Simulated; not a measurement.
**Run report: Ti₃O₅, single-point calculation (part 1 of 2)**

- system: Ti₃O₅ (C2/c, 16 atoms in the cell)
- method: DFT PBEsol, scalar-relativistic, plane waves, PAW, spin-polarised

The structure derives from an entry of the Crystallography Open Database. Figures and captions count atoms from 1; the log counts them from 0 in places.

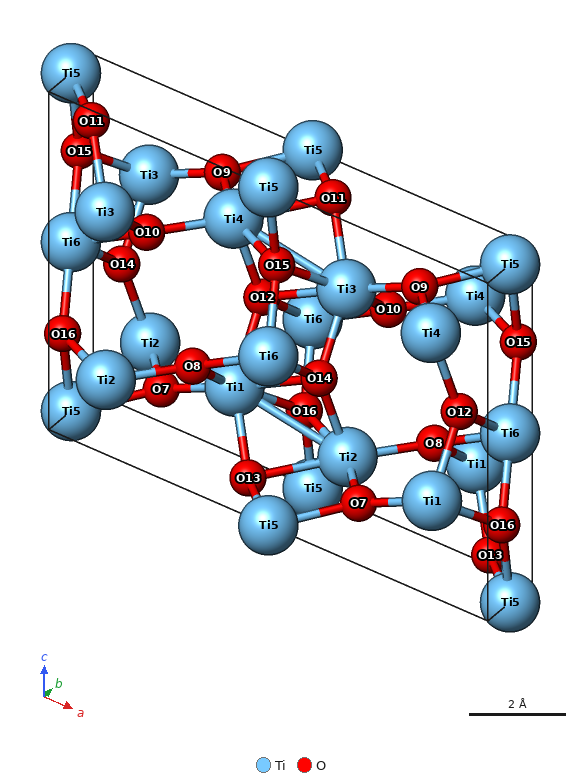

*The structure as given in the input (ball-and-stick view of the cell 2 times as large as that of the calculation, set on its symmetry axes, seen slightly off an axis; atoms are numbered from 1 in the order of the input). An atom can appear more than once, as a periodic image.*

The input:
```yaml
crystal:
  lattice:
    - [5.0574953971, -2.53695, 0.0]
    - [5.0574953971, 2.53695, 0.0]
    - [-2.6939680182, 0.0, 6.6572780629]
  atoms:
    - { symbol: Ti, position: [0.8588, 0.884, 0.2814], spin: 1.0 }
    - { symbol: Ti, position: [0.116, 0.1412, 0.2186], spin: 1.0 }
    - { symbol: Ti, position: [0.1412, 0.116, 0.7186], spin: 1.0 }
    - { symbol: Ti, position: [0.884, 0.8588, 0.7814], spin: 1.0 }
    - { symbol: Ti, position: [0.5, 0.5, 0.0], spin: 1.0 }
    - { symbol: Ti, position: [0.5, 0.5, 0.5], spin: 1.0 }
    - { symbol: O, position: [0.5244, 0.8536, 0.1542] }
    - { symbol: O, position: [0.1464, 0.4756, 0.3458] }
    - { symbol: O, position: [0.4756, 0.1464, 0.8458] }
    - { symbol: O, position: [0.8536, 0.5244, 0.6542] }
    - { symbol: O, position: [0.9245, 0.2375, 0.9433] }
    - { symbol: O, position: [0.7625, 0.0755, 0.5567] }
    - { symbol: O, position: [0.0755, 0.7625, 0.0567] }
    - { symbol: O, position: [0.2375, 0.9245, 0.4433] }
    - { symbol: O, position: [0.3123, 0.6877, 0.75] }
    - { symbol: O, position: [0.6877, 0.3123, 0.25] }
basis:
  ecutwfc: 420
kpoints:
  mp_grid: { grid: [4, 4, 4] }
hamiltonian:
  xc: pbesol
scf:
  occupations: { method: gaussian, width: 0.1 }
  lower_state_search: "off"
output:
  forces: true
  stress: true
  eigenvalues: true
  populations: true
magnetization:
  spin_polarized: true
```

Launched with:
```bash
dft run input.yaml --threads 4 --pin off --max-ram 10240MiB --backend cpu --events-out ev --progress --plain --runs-dir out
```

What the program printed:
```
Engine: dft, x86_64-unknown-linux-gnu
Pseudopotentials: kind: paw
Pseudopotential: Ti, paw, valence charge 12, recommended cutoff 420 eV (normal), Ti.paw
Pseudopotential: O, paw, valence charge 6, recommended cutoff 420 eV (normal), O.paw
Functional definition: PBEsol
  exchange = pbesol_x
  correlation = pbesol_c
Crystal: 16 atoms, lattice volume = 170.834 Å³
Basis set: ecut = 420 eV, 3349 PW (Γ), exchange–correlation on 80×80×100 points (8 copies of the dense FFT grid, shifted against one another)
Bands: 85, of which v1, the nominal top of the filled ones, is band 66 counted from 1 (65 counted from 0)
Symmetry: 4 space group operations
Space group: C2/c (ITA 15), of the structure as read, at distance tolerance 5.5e-5 Å
Magnetic group: BNS 15.85 (UNI 92), of the structure as read, at distance tolerance 5.5e-5 Å
k-points: 24 of 64
Non-local potential: Ti, projectors of the file, l = 0: 3, l = 1: 2, l = 2: 3, l = 3: 1
Non-local potential: O, projectors of the file, l = 0: 2, l = 1: 2, l = 2: 1
PAW form: soft (Blöchl's): semilocal exchange-correlation on the pseudo side does not see the compensation charge
PAW frozen core: Ti, regenerated for the run's functional, and the local potential with it (the file was generated under x = pbe(κ = 0.804, μ = 0.2195149727645171), c = pbe(β = 0.06672455060314922))
PAW frozen core: O, regenerated for the run's functional, and the local potential with it (the file was generated under x = pbe(κ = 0.804, μ = 0.2195149727645171), c = pbe(β = 0.06672455060314922))
PAW one-centre angular grid: Ti, 590 points (default); XC on 64 Gauss nodes
PAW one-centre angular grid: O, 110 points (default); XC on 64 Gauss nodes
Initial density: superposition of atomic densities (chi_scale 0.1, normalization cell, long waves kept (reshape's long-wave potential 0.01 eV rms))
Starting moments: Σ|m| = 6 μB on 6 of 16 sites
Initial wavefunctions: pseudopotential atomic-orbital guess
Functional: x = pbesol(κ = 0.804, μ = 0.12345679012345678), c = pbesol(β = 0.046)
SCF iter   1: F=—  HF=-20475.226924 eV  |F-HF|=—  |Δ(HF+E_count)|=         —  Δρ=4.67e-2 (↑2.71e-2 ↓4.67e-2)  dr2=5.30e0  dr2_m=1.16e0  M=3.010 μB ∫|m|=3.683 μB  β_m=0.30  ethr=3.10e-3  ⟨swp⟩=4.9  Hψ=15355  notcnv=0
preconditioner: auto → Kerker (q_TF=auto, 2.614 Å⁻¹)  [metal: Δε(μ)=0.003 eV  Ē_g=9.636 eV  σ=0.100 eV  W_gap=0.02  n_scr=48 (ndim 8)  ℏωp=26.0 eV  f_vac=0.000  D(μ)=11.08/eV (n_scr^D=110)]
spin=Collinear: Kerker preconditioning applied to the charge; magnetization (m = ρ↑ − ρ↓) channel mixes plain (no charge-response kernel on spin).
SCF iter   2: F=—  HF=-20475.073412 eV  |F-HF|=—  |Δ(HF+E_count)|=   1.54e-1  Δρ=3.32e-2 (↑2.29e-2 ↓3.32e-2)  dr2=3.02e0  dr2_m=7.11e-1  M=2.839 μB ∫|m|=3.390 μB  β_m=0.30  ethr=3.10e-3  ⟨swp⟩=2.0  Hψ=5145  notcnv=0  defer=391
SCF iter   3: F=—  HF=-20474.850448 eV  |F-HF|=—  |Δ(HF+E_count)|=   2.23e-1  Δρ=1.93e-2 (↑1.93e-2 ↓1.89e-2)  dr2=1.02e0  dr2_m=4.37e-1  M=2.719 μB ∫|m|=3.177 μB  β_m=0.30  ethr=2.29e-3  ⟨swp⟩=2.7  Hψ=5782  notcnv=0  defer=391
SCF iter   4: F=—  HF=-20474.752161 eV  |F-HF|=—  |Δ(HF+E_count)|=   9.83e-2  Δρ=1.64e-2 (↑1.64e-2 ↓1.17e-2)  dr2=3.39e-1  dr2_m=2.69e-1  M=2.615 μB ∫|m|=3.029 μB  β_m=0.30  ethr=7.71e-4  ⟨swp⟩=2.9  Hψ=6640  notcnv=0  defer=385
SCF iter   5: F=—  HF=-20474.744893 eV  |F-HF|=—  |Δ(HF+E_count)|=   7.27e-3  Δρ=1.24e-2 (↑1.24e-2 ↓9.19e-3)  dr2=1.27e-1  dr2_m=1.59e-1  M=2.505 μB ∫|m|=2.892 μB  β_m=0.30  ethr=2.57e-4  ⟨swp⟩=2.2  Hψ=4479  notcnv=0  defer=361
SCF iter   6: F=—  HF=-20474.790035 eV  |F-HF|=—  |Δ(HF+E_count)|=   4.51e-2  Δρ=8.85e-3 (↑7.47e-3 ↓8.85e-3)  dr2=3.10e-2  dr2_m=9.77e-2  M=2.397 μB ∫|m|=2.762 μB  β_m=0.30  ethr=9.61e-5  ⟨swp⟩=2.5  Hψ=7346  notcnv=0  defer=359
SCF iter   7: F=—  HF=-20474.805107 eV  |F-HF|=—  |Δ(HF+E_count)|=   1.51e-2  Δρ=6.92e-3 (↑6.37e-3 ↓6.92e-3)  dr2=1.07e-2  dr2_m=6.57e-2  M=2.296 μB ∫|m|=2.636 μB  β_m=0.30  ethr=2.35e-5  ⟨swp⟩=1.8  Hψ=4539  notcnv=0  defer=353
SCF iter   8: F=—  HF=-20474.816625 eV  |F-HF|=—  |Δ(HF+E_count)|=   1.15e-2  Δρ=5.43e-3 (↑5.36e-3 ↓5.43e-3)  dr2=1.03e-3  dr2_m=4.52e-2  M=2.204 μB ∫|m|=2.523 μB  β_m=0.30  ethr=8.09e-6  ⟨swp⟩=2.0  Hψ=6242  notcnv=0  defer=353
SCF iter   9: F=—  HF=-20474.824412 eV  |F-HF|=—  |Δ(HF+E_count)|=   7.79e-3  Δρ=4.60e-3 (↑4.60e-3 ↓4.52e-3)  dr2=5.54e-4  dr2_m=3.23e-2  M=2.114 μB ∫|m|=2.416 μB  β_m=0.30  ethr=7.78e-7  ⟨swp⟩=2.0  Hψ=5269  notcnv=0  defer=353
Mixer restart at iter 9: flushing history
spin-set hold released at iteration 9 (site moments contracting): the magnetisation degrees of freedom join the quasi-Newton model from the next iteration; the mixer history was flushed
SCF iter  10: F=—  HF=-20474.829847 eV  |F-HF|=—  |Δ(HF+E_count)|=   5.43e-3  Δρ=3.96e-3 (↑3.96e-3 ↓3.90e-3)  dr2=5.14e-4  dr2_m=2.39e-2  M=2.030 μB ∫|m|=2.316 μB  β_m=0.36  ethr=4.20e-7  ⟨swp⟩=2.2  Hψ=5948  notcnv=0  defer=353
SCF iter  11: F=—  HF=-20474.844045 eV  |F-HF|=—  |Δ(HF+E_count)|=   1.42e-2  Δρ=2.30e-3 (↑2.30e-3 ↓2.24e-3)  dr2=5.21e-4  dr2_m=7.87e-3  M=1.694 μB ∫|m|=1.921 μB  β_m=0.58  ethr=3.89e-7  ⟨swp⟩=2.8  Hψ=7232  notcnv=0  defer=349
SCF iter  12: F=—  HF=-20474.855344 eV  |F-HF|=—  |Δ(HF+E_count)|=   1.13e-2  Δρ=1.73e-3 (↑1.73e-3 ↓1.33e-3)  dr2=9.38e-3  dr2_m=2.43e-3  M=1.236 μB ∫|m|=1.394 μB  β_m=0.62  ethr=3.89e-7  ⟨swp⟩=3.0  Hψ=8015  notcnv=0  defer=346
SCF iter  13: F=—  HF=-20474.857719 eV  |F-HF|=—  |Δ(HF+E_count)|=   2.38e-3  Δρ=9.49e-4 (↑8.34e-4 ↓9.49e-4)  dr2=1.14e-3  dr2_m=1.05e-3  M=1.045 μB ∫|m|=1.172 μB  β_m=0.59  ethr=3.89e-7  ⟨swp⟩=2.4  Hψ=7478  notcnv=0  defer=308
SCF iter  14: F=—  HF=-20474.862325 eV  |F-HF|=—  |Δ(HF+E_count)|=   4.61e-3  Δρ=6.57e-4 (↑6.57e-4 ↓6.19e-4)  dr2=1.15e-4  dr2_m=6.09e-4  M=0.660 μB ∫|m|=0.735 μB  β_m=0.91  ethr=3.89e-7  ⟨swp⟩=2.5  Hψ=7124  notcnv=0  defer=308
SCF iter  15: F=—  HF=-20474.864897 eV  |F-HF|=—  |Δ(HF+E_count)|=   2.57e-3  Δρ=5.39e-4 (↑4.62e-4 ↓5.39e-4)  dr2=6.43e-4  dr2_m=2.18e-4  M=0.379 μB ∫|m|=0.422 μB  β_m=0.87  ethr=8.72e-8  ⟨swp⟩=3.2  Hψ=8492  notcnv=0  defer=308
SCF iter  16: F=—  HF=-20474.865536 eV  |F-HF|=—  |Δ(HF+E_count)|=   6.39e-4  Δρ=3.03e-4 (↑3.03e-4 ↓2.33e-4)  dr2=1.01e-4  dr2_m=8.72e-5  M=0.201 μB ∫|m|=0.223 μB  β_m=0.93  ethr=8.72e-8  ⟨swp⟩=2.9  Hψ=7874  notcnv=0  defer=302
SCF iter  17: F=—  HF=-20474.865726 eV  |F-HF|=—  |Δ(HF+E_count)|=   1.90e-4  Δρ=1.72e-4 (↑1.72e-4 ↓1.61e-4)  dr2=3.77e-5  dr2_m=3.42e-5  M=0.114 μB ∫|m|=0.127 μB  β_m=0.97  ethr=7.65e-8  ⟨swp⟩=2.2  Hψ=6941  notcnv=0  defer=294
SCF iter  18: F=—  HF=-20474.865831 eV  |F-HF|=—  |Δ(HF+E_count)|=   1.05e-4  Δρ=1.51e-4 (↑1.51e-4 ↓1.16e-4)  dr2=7.15e-5  dr2_m=9.93e-6  M=0.053 μB ∫|m|=0.059 μB  β_m=0.97  ethr=2.85e-8  ⟨swp⟩=2.2  Hψ=7385  notcnv=0  defer=291
SCF iter  19: F=—  HF=-20474.865843 eV  |F-HF|=—  |Δ(HF+E_count)|=   1.23e-5  Δρ=4.11e-5 (↑4.11e-5 ↓2.97e-5)  dr2=2.00e-6  dr2_m=1.45e-6  M=0.007 μB ∫|m|=0.008 μB  β_m=0.98  ethr=2.85e-8  ⟨swp⟩=2.0  Hψ=6839  notcnv=0  defer=291
SCF iter  20: F=—  HF=-20474.865846 eV  |F-HF|=—  |Δ(HF+E_count)|=   2.65e-6  Δρ=1.76e-5 (↑1.04e-5 ↓1.76e-5)  dr2=3.94e-7  dr2_m=1.50e-7  M=0.002 μB ∫|m|=0.002 μB  β_m=0.99  ethr=1.51e-9  ⟨swp⟩=2.1  Hψ=7010  notcnv=0  defer=291
SCF iter  21: F=—  HF=-20474.865846 eV  |F-HF|=—  |Δ(HF+E_count)|=   2.17e-7  Δρ=9.00e-6 (↑7.59e-6 ↓9.00e-6)  dr2=1.81e-7  dr2_m=3.83e-8  M=-0.002 μB ∫|m|=0.003 μB  β_m=0.93  ethr=2.99e-10  ⟨swp⟩=2.0  Hψ=7028  notcnv=0  defer=291
SCF iter  22: F=—  HF=-20474.865846 eV  |F-HF|=—  |Δ(HF+E_count)|=   4.24e-8  Δρ=6.44e-6 (↑6.44e-6 ↓3.01e-6)  dr2=1.84e-7  dr2_m=1.25e-8  M=-0.001 μB ∫|m|=0.001 μB  β_m=0.92  ethr=7.58e-11  ⟨swp⟩=11.1  Hψ=15424  notcnv=0
SCF iter  23: F=—  HF=-20474.865846 eV  |F-HF|=—  |Δ(HF+E_count)|=   1.55e-8  Δρ=5.21e-6 (↑3.18e-6 ↓5.21e-6)  dr2=1.60e-7  dr2_m=6.10e-9  M=-0.001 μB ∫|m|=0.001 μB  β_m=0.82  ethr=1.37e-10  ⟨swp⟩=2.0  Hψ=5129  notcnv=0
iter 24 did not close the SCF: its close was put off for a magnetic moment that had not settled (scf_convergence_deferred on its scf_iter line)
SCF iter  24: F=-20474.865846 eV  HF=-20474.865846 eV  |F-HF|=1.59e-8  |Δ(HF+E_count)|=   2.65e-9  Δρ=2.59e-6 (↑1.41e-6 ↓2.59e-6)  dr2=1.99e-8  dr2_m=3.15e-9  M=-0.000 μB ∫|m|=0.001 μB  β_m=0.91  ethr=7.58e-11  ⟨swp⟩=2.0  Hψ=9934  notcnv=0
iter 25 did not close the SCF: its close was put off for a magnetic moment that had not settled (scf_convergence_deferred on its scf_iter line)
SCF iter  25: F=-20474.865846 eV  HF=-20474.865846 eV  |F-HF|=4.19e-9  |Δ(HF+E_count)|=   3.69e-9  Δρ=1.31e-6 (↑1.18e-6 ↓1.31e-6)  dr2=5.32e-9  dr2_m=1.05e-9  M=-0.000 μB ∫|m|=0.000 μB  β_m=0.86  ethr=1.51e-11  ⟨swp⟩=1.0  Hψ=10004  notcnv=0
iter 26 did not close the SCF: its close was put off for a magnetic moment that had not settled (scf_convergence_deferred on its scf_iter line)
SCF iter  26: F=-20474.865846 eV  HF=-20474.865846 eV  |F-HF|=7.46e-10  |Δ(HF+E_count)|=  6.77e-10  Δρ=7.07e-7 (↑5.31e-7 ↓7.07e-7)  dr2=1.08e-9  dr2_m=3.19e-10  M=0.000 μB ∫|m|=0.000 μB  β_m=0.88  ethr=4.03e-12  ⟨swp⟩=1.0  Hψ=10418  notcnv=0
SCF iter  27: F=-20474.865846 eV  HF=-20474.865846 eV  |F-HF|=7.64e-11  |Δ(HF+E_count)|=  1.75e-10  Δρ=3.53e-7 (↑3.24e-7 ↓3.53e-7)  dr2=1.95e-10  dr2_m=1.27e-10  M=0.000 μB ∫|m|=0.000 μB  ethr=1.00e-12  ⟨swp⟩=1.0  Hψ=10129  notcnv=0
WARN: the starting moments were not kept: the SCF closed with an absolute magnetisation of 1.0e-4 μB, where they sum to 6 μB in size (6 sites). That is at most 0.1 of that sum. Measured as dr2_m measures the in/out step, that magnetisation stands 1.8e-9 eV from none, at or under the dr2_threshold of 1.0e-7 eV: it is no larger than a step whose dr2_m would equal this threshold. The system may hold no moment; this SCF shows only that its start led to no more than that. To try another start: raise the starting moments (crystal.atoms[].spin, magnetization.per_species, magnetization.initial_magnetization, or on a non-collinear deck that types none of these the spinor_matrix: blocks that start its atoms; where the total moment is fixed, keep their sum and leave initial_magnetization as it is; typed ones take the place of any that the run laid by itself, positive ones on a crystal's lanthanoids without a Hubbard term where scf.initial_density.shell_occupations: [] is typed) or, if the notice of its spin-set hold's release reads "site moments contracting" or "site moments show no strong build", lengthen the hold (scf.mixing.spin_hold: { on: { confirm: 4 } }). Each may lead to a state that holds a moment. A second SCF, from the converged charge density, with the starting moments and any scf.initial_density.shell_occupations laid on it anew, would have followed, and was not run: the deck does not ask for one (magnetization.retry_lost_moments is false, the default). To let it run, set magnetization.retry_lost_moments: true and run the deck again, where that key's refused combinations let it; where memory then withholds it, that run's warning says so.
SCF 1 converged in 27 iterations: F = -20474.865846 eV  dr2 = 1.95e-10
  greatest PAW one-centre occupation: 0.999 electrons in one spin orbital (limit 2), on the Ti atom at site 3 (counted from 0), in its partial waves of l = 0
```

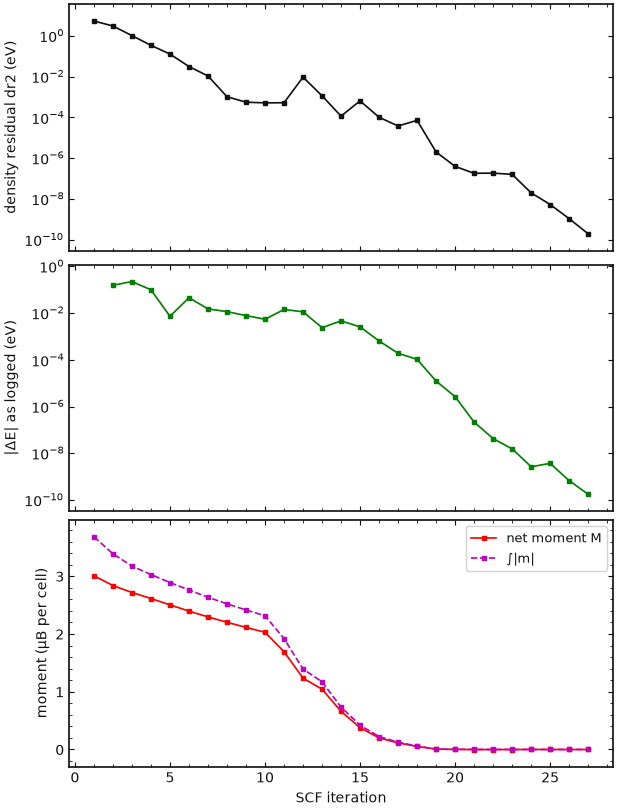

*Convergence of the self-consistent field: density residual dr2, size of the energy change and magnetic moment against the SCF iteration.*

The residual falls unevenly and jumps up by a factor of two or more 2 times on the way down. The net moment goes from 3.0 to 0.0 μB per cell, and ∫|m| falls to zero.

```
SCF converged after 27 iterations
Magnetization: 0.0001 μB (66.0000 up, 66.0000 down)
Absolute magnetization: 0.0001 μB (∫|ρ↑−ρ↓|, with the PAW one-centre terms)
Spin contamination: 0.0000 ħ² per cell (⟨S²⟩ above its minimum at these occupations)
```

The PBEsol single point behind this (16 atoms in its input) took 25 s on 4 threads of virtual AMD Turin (Zen 5), with a peak memory of 1 GiB. The host was shared, and the program was a development build.
